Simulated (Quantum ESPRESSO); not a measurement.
# Infrared lines of CaF₂

Fluorite (CaF₂) in the cubic space group Fm3̄m, with a = 5.320 Å. Zone-centre modes computed with LDA in Quantum ESPRESSO (a plane-wave cutoff of 1143 eV and 6 × 6 × 6 k-points), at the computed lattice constants. Each line is drawn with a width of 12 cm⁻¹, chosen for the plot; the lines are those of transverse modes, and the longitudinal ones of polar modes lie higher.

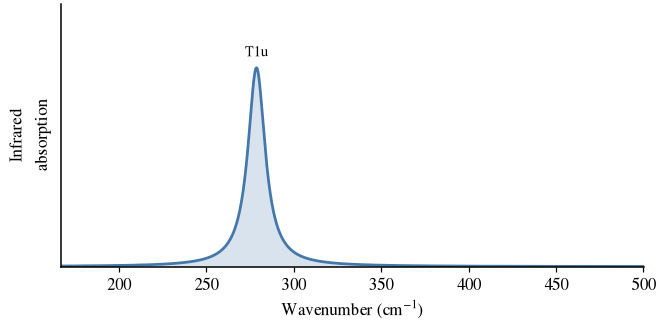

Of the 9 modes at the zone centre three are acoustic. The other 6 lie at two frequencies. Only the T1u mode at 278.8 cm⁻¹ shows in the infrared spectrum.

```
frequency (cm⁻¹)  modes  symmetry  infrared (strongest = 100)
           278.8      3       T1u                         100
           339.6      3       T2g                           0
```

Measured cost of this study's runs, whether or not they are used above (LDA, CaF2, 3 atoms, k-mesh 6×6×6, cutoff 84 Ry), on shared hosts:

| program | run | hardware | wall time |
| --- | --- | --- | --- |
| Quantum ESPRESSO's pw.x | SCF | 4 MPI ranks of Intel Xeon 6975P-C (Granite Rapids) | 5.4 s |
| Quantum ESPRESSO's ph.x | phonons by linear response | 4 MPI ranks of Intel Xeon 6975P-C (Granite Rapids) | 69 s |
| Quantum ESPRESSO's dynmat.x | zone-centre modes, IR and Raman | 1 thread of Intel Xeon 6975P-C (Granite Rapids) | 0.67 s |

Each time is that of one step. Some steps read the files of earlier runs, which need not all be listed here.

[This study's Quantum ESPRESSO runs used version 7.5.]
